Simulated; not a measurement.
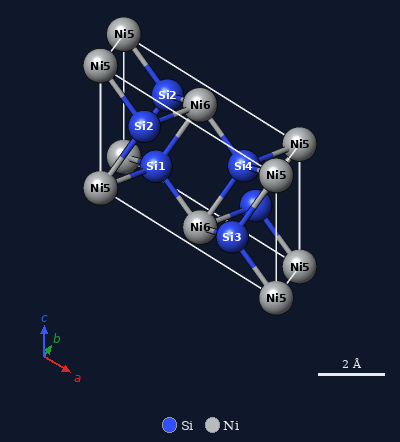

*The structure (ball-and-stick view of the cell of the calculation, set on other vectors, seen slightly off an axis; atoms are numbered from 1 in the order of the input).*

Single-point calculation of NiSi$_{2}$

- system: NiSi$_{2}$ (C2/m, 6 atoms in the cell)
- method: DFT, PBE, plane waves, PAW, no spin polarisation

The structure derives from a Materials Project entry. Figures and captions count atoms from 1; the log counts them from 0 in places.

**The input**
```yaml
crystal:
  lattice:
    - [2.7233944205, 2.7233944205, 0.0]
    - [-2.7233944205, 2.7233944205, 0.0]
    - [0.462175359, 0.462175359, 5.4467888409]
  atoms:
    - { symbol: Si, position: [-0.0231136562, 0.5, 0.7492715732] }
    - { symbol: Si, position: [0.5231136562, 0.0, 0.7507284268] }
    - { symbol: Si, position: [0.4768863438, 0.0, 0.2492715732] }
    - { symbol: Si, position: [0.0231136562, 0.5, 0.2507284268] }
    - { symbol: Ni, position: [0.0, 0.0, 0.0] }
    - { symbol: Ni, position: [0.5, 0.5, 0.5] }
  symmetry: { detect: false }
basis:
  ecutwfc: 420
kpoints:
  mp_grid: { grid: [7, 7, 5] }
hamiltonian:
  xc: pbe
scf:
  occupations: { method: gaussian, width: 0.1 }
output:
  forces: true
  eigenvalues: true
  stress: true
```

Machine: 1 thread of Arm Neoverse V1, 24 GiB of memory available, shared host.

Launched with:
```bash
dft run input.yaml --threads 1 --pin off --max-ram 2560MiB --backend cpu --events-out ev --progress --plain --runs-dir out
```

**Output**
```
Engine: dft, aarch64-unknown-linux-gnu
Pseudopotentials: kind: paw
Pseudopotential: Si, paw, valence charge 4, recommended cutoff 420 eV (normal), Si.paw
Pseudopotential: Ni, paw, valence charge 18, recommended cutoff 420 eV (normal), Ni.paw
Functional definition: PBE
  parameter kappa = 0.804
  parameter beta = 0.06672455060314922
  exchange = pbe_x(kappa = kappa, mu = beta*pi^2/3)
  correlation = pbe_c(beta = beta)
Crystal: 6 atoms, lattice volume = 80.796 Å³
Basis set: ecut = 420 eV, 1601 PW (Γ), exchange–correlation on 54×54×80 points (8 copies of the dense FFT grid, shifted against one another)
Bands: 32, of which v1, the nominal top of the filled ones, is band 26 counted from 1 (25 counted from 0)
Symmetry: 1 space group operations
k-points: 123 of 245 (time reversal used)
Non-local potential: Si, projectors of the file, l = 0: 2, l = 1: 2, l = 2: 2
Non-local potential: Ni, projectors of the file, l = 0: 3, l = 1: 2, l = 2: 3, l = 3: 1
PAW form: soft (Blöchl's): semilocal exchange-correlation on the pseudo side does not see the compensation charge
PAW one-centre angular grid: Si, 110 points (default); XC on 64 Gauss nodes
PAW one-centre angular grid: Ni, 590 points (default); XC on 64 Gauss nodes
Initial density: superposition of atomic densities (neutral atoms: chi_scale 0, normalization atom), corrected by the library's trained network
Initial wavefunctions: pseudopotential atomic-orbital guess
Functional: x = pbe(κ = 0.804, μ = 0.2195149727645171), c = pbe(β = 0.06672455060314922)
SCF iter   1: F=—  HF=-14224.557082 eV  |F-HF|=—  |Δ(HF+E_count)|=         —  Δρ=9.18e-3  dr2=4.68e-2  ethr=1.77e-3  ⟨swp⟩=6.2  Hψ=17478  notcnv=0
preconditioner: auto → Kerker (q_TF=auto, 2.535 Å⁻¹)  [metal: Δε(μ)=0.062 eV  Ē_g=7.249 eV  σ=0.100 eV  W_gap=0.33  n_scr=24 (ndim 8)  ℏωp=24.8 eV  f_vac=0.000  D(μ)=1.90/eV (n_scr^D=12)]
SCF iter   2: F=—  HF=-14224.552438 eV  |F-HF|=—  |Δ(HF+E_count)|=   4.64e-3  Δρ=3.25e-3  dr2=7.30e-3  ethr=8.99e-5  ⟨swp⟩=1.7  Hψ=5032  notcnv=0
SCF iter   3: F=—  HF=-14224.551558 eV  |F-HF|=—  |Δ(HF+E_count)|=   8.80e-4  Δρ=5.80e-4  dr2=3.41e-4  ethr=1.40e-5  ⟨swp⟩=1.2  Hψ=4032  notcnv=0
SCF iter   4: F=—  HF=-14224.551594 eV  |F-HF|=—  |Δ(HF+E_count)|=   3.58e-5  Δρ=2.53e-4  dr2=5.12e-5  ethr=6.57e-7  ⟨swp⟩=2.2  Hψ=6036  notcnv=0
SCF iter   5: F=—  HF=-14224.551624 eV  |F-HF|=—  |Δ(HF+E_count)|=   3.02e-5  Δρ=6.58e-5  dr2=5.46e-6  ethr=9.86e-8  ⟨swp⟩=2.2  Hψ=5802  notcnv=0
SCF iter   6: F=—  HF=-14224.551626 eV  |F-HF|=—  |Δ(HF+E_count)|=   2.28e-6  Δρ=4.05e-5  dr2=9.65e-7  ethr=1.05e-8  ⟨swp⟩=2.0  Hψ=6137  notcnv=0
SCF iter   7: F=—  HF=-14224.551627 eV  |F-HF|=—  |Δ(HF+E_count)|=   2.73e-7  Δρ=1.57e-5  dr2=1.92e-7  ethr=1.86e-9  ⟨swp⟩=2.0  Hψ=5976  notcnv=0
SCF iter   8: F=-14224.551627 eV  HF=-14224.551627 eV  |F-HF|=3.40e-8  |Δ(HF+E_count)|=   6.15e-9  Δρ=8.16e-6  dr2=4.10e-8  ethr=1.92e-10  ⟨swp⟩=7.8  Hψ=17016  notcnv=0
SCF 1 converged in 8 iterations: F = -14224.551627 eV  dr2 = 4.10e-8
  greatest PAW one-centre occupation: 1.000 electrons in one spin orbital (limit 2), on the Ni atom at site 4 (counted from 0), in its partial waves of l = 1
SCF converged after 8 iterations
Free energy (F): -14224.551627 eV
Harris-Foulkes:  -14224.551627 eV  (|F-HF|=3.40e-8)
Internal energy: -14224.541915 eV  (E = F + TS)
E sigma→0 (E₀):  -14224.546771 eV
Entropy (-TS):   -0.009712 eV (-1.619 meV/atom)
Fermi energy:    12.758239 eV
--- Per-component energies (eV) ---
  E_band       = -702.632918
  E_kinetic    = 738.230833
  E_local      = -9869.766002  (includes V_loc(G=0)·N_el)
  E_nonlocal   = 1360.671789
  E_hartree    = 4266.336680
  E_xc         = -397.440648
  E_vxc        = -415.450652  (∫ρ·V_xc dr)
  E_paw        = -5303.561365  (= ΣΔE_a)
  E_vpaw       = -1048.975103  (= ΣTr[D̂ρ^β])
  E_aug_tail   = 0.001023  (compensation charges beyond the density's cutoff)
  E_ewald      = -5019.014225
  E_smearing   = -0.009712  (= −TS)
  E_closure    = -0.000000  (closes the sum)
  Σ components = -14224.551627   (vs F -14224.551627, Δ=0.00e0)
--- Forces (eV/Å), atoms counted from 1 ---
  atom   1  Si    -0.01030642    -0.01030645    -0.01566226
  atom   2  Si     0.01030771     0.01030772     0.01566664
  atom   3  Si    -0.01030771    -0.01030774    -0.01566665
  atom   4  Si     0.01030643     0.01030646     0.01566225
  atom   5  Ni     0.00000003     0.00000003     0.00000000
  atom   6  Ni    -0.00000002     0.00000001     0.00000003
  max |Σ_I F_I| component: 2.80e-8 eV/Å
--- Stress (GPa, compression-positive) ---
        0.232810       1.575916      -5.136095
        1.575916       0.232810      -5.136094
       -5.136095      -5.136095       1.934183
  P = ⅓ Tr σ = 0.7999 GPa (7.999 kbar)
--- Band table (eV; the first three rows and the last of 123) ---
  k-point 0: bands = ["-91.6321", "-91.6320", "-52.0606", "-52.0604", "-52.0269", "-52.0265", "-51.9980", "-51.9969", "-0.7755", "3.0858", "5.0142", "5.7714", "7.5997", "7.8679", "8.0865", "8.4238", "8.6081", "9.2639", "9.4201", "9.5110", "9.5452", "9.7403", "9.9267", "11.8769", "12.4977", "13.9818", "14.2470", "14.3668", "14.4171", "15.0940", "15.2597", "16.6312"]
  k-point 1: bands = ["-91.6321", "-91.6320", "-52.0606", "-52.0604", "-52.0268", "-52.0265", "-51.9979", "-51.9970", "-0.5819", "2.1500", "5.8864", "6.2043", "7.4361", "7.8821", "7.9680", "8.2708", "8.3874", "9.4232", "9.5074", "9.5445", "9.7068", "9.9594", "10.1034", "11.8307", "12.5016", "13.0955", "13.1971", "14.3243", "14.5143", "15.0764", "15.9493", "16.7474"]
  k-point 2: bands = ["-91.6321", "-91.6320", "-52.0605", "-52.0604", "-52.0267", "-52.0266", "-51.9976", "-51.9972", "-0.0068", "0.9282", "6.3021", "6.8894", "7.8671", "7.9377", "7.9572", "8.0638", "8.1496", "8.9888", "9.6332", "9.7400", "10.1045", "10.6398", "11.0483", "11.1775", "11.7345", "12.3332", "12.5340", "12.9415", "14.5916", "15.1149", "16.2429", "18.0794"]
  k-point 122: bands = ["-91.6321", "-91.6320", "-52.0609", "-52.0608", "-52.0268", "-52.0267", "-51.9975", "-51.9972", "1.4621", "2.4734", "3.5101", "5.3599", "7.6659", "7.7264", "7.9600", "7.9769", "8.8427", "8.8432", "9.3594", "9.4816", "9.5796", "9.7953", "10.4430", "10.5034", "10.9755", "11.4491", "12.8714", "14.4170", "15.3748", "15.7777", "16.3784", "16.8242"]
```

**Summary**

- outcome: converged
- space group (tolerance 0.01 Å): C2/m (12)
- electrons treated: 52
- free energy: −14224.5516 eV
- Fermi energy: 12.758 eV
- gap on the k-point mesh: none (metallic)
- pressure: 0.80 GPa
- largest force (length of the vector): 0.021 eV/Å
- wall time: 31 s
- peak memory: 0.47 GiB

Settings chosen away from the usual ones: crystal.symmetry set to {"detect": false}; kpoints.mp_grid.grid set to [7, 7, 5] (from [10, 10, 8]). These settings are looser than, or depart from, a standard set-up, so the numbers are not reference values for this system. The run has no spin polarisation, so a magnetic state may lie lower.
